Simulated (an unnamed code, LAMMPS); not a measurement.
## Liquid N-methylformamide at 298 K (108 atoms): a reference run and its variants

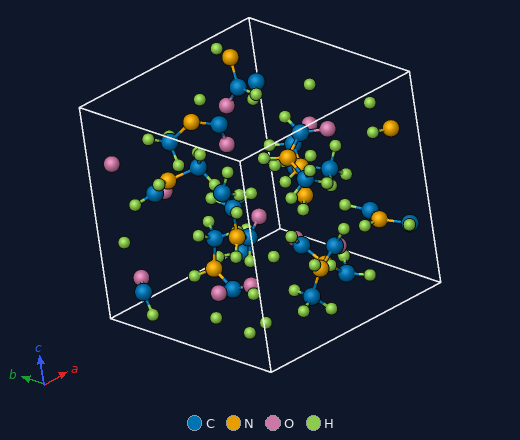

The cell (carbon blue, nitrogen orange, oxygen pink, hydrogen green). Bonds to atoms that aren't drawn are left out.

Density of this cell: 1.00 g/cm³. The cell holds 108 atoms: 24 C, 12 N, 12 O and 60 H. Its edges and angles: a = 10.550 Å, b = 10.550 Å, c = 10.550 Å, α = 90.0°, β = 90.0°, γ = 90.0°. 12 N-methylformamide placed at random, at 1 g/cm³; overlaps pushed apart, then 10 ps at 398 K with MMFF94 bonds, angles, torsions, charges and radii (Halgren, J. Comput. Chem. 17, 490 (1996)) in harmonic and 12-6 forms. Snapshot after 20 ps at 298 K and fixed volume.

Geometry: as built.

Reference run: Kohn-Sham DFT, PBE+D4, PAW (set soft_2), plane waves (unnamed code), cutoff 420 eV, Γ point, fermi-dirac smearing of 0.025 eV.

```
r.m.s. force component                           : 1.083 eV/Å
pressure                                         : 2.06 GPa
gap (highest filled to lowest empty level) : 4.028 eV
SCF cycles                                       : 10
time                                             : 12 s on 4 threads of Arm Neoverse V2, shared host
```

Variants, in no order:
A. cutoff 300 eV
B. cutoff 200 eV
C. k-mesh 2×2×2
D. support functions medium

**Question.** Rank the variants by how far their forces lie from the reference's, least first.

C, D, A, B.

```tsv
variant	Δ force, r.m.s. (meV/Å)	share of r.m.s. force (%)
C. k-mesh 2×2×2	2.48	0.229
D. support functions medium	6.65	0.614
A. cutoff 300 eV	82.7	7.64
B. cutoff 200 eV	793	73.3
```

[Logs are printed without paths, hosts, clocks, repeated set-up lines and the standing remarks that a program may print on its own settings, such as how far it seeks lower states.]

[Hosts, paths, dates, database ids (printed as entryN), source tags and the programs' standing remarks are cut or masked in the printed files.]

[The MMFF94 radii named for the starting cell were scaled by 0.96; in molecules described by MMFF94, hydrogen bound to N, O or S took a small fixed 12-6 site in their place.]
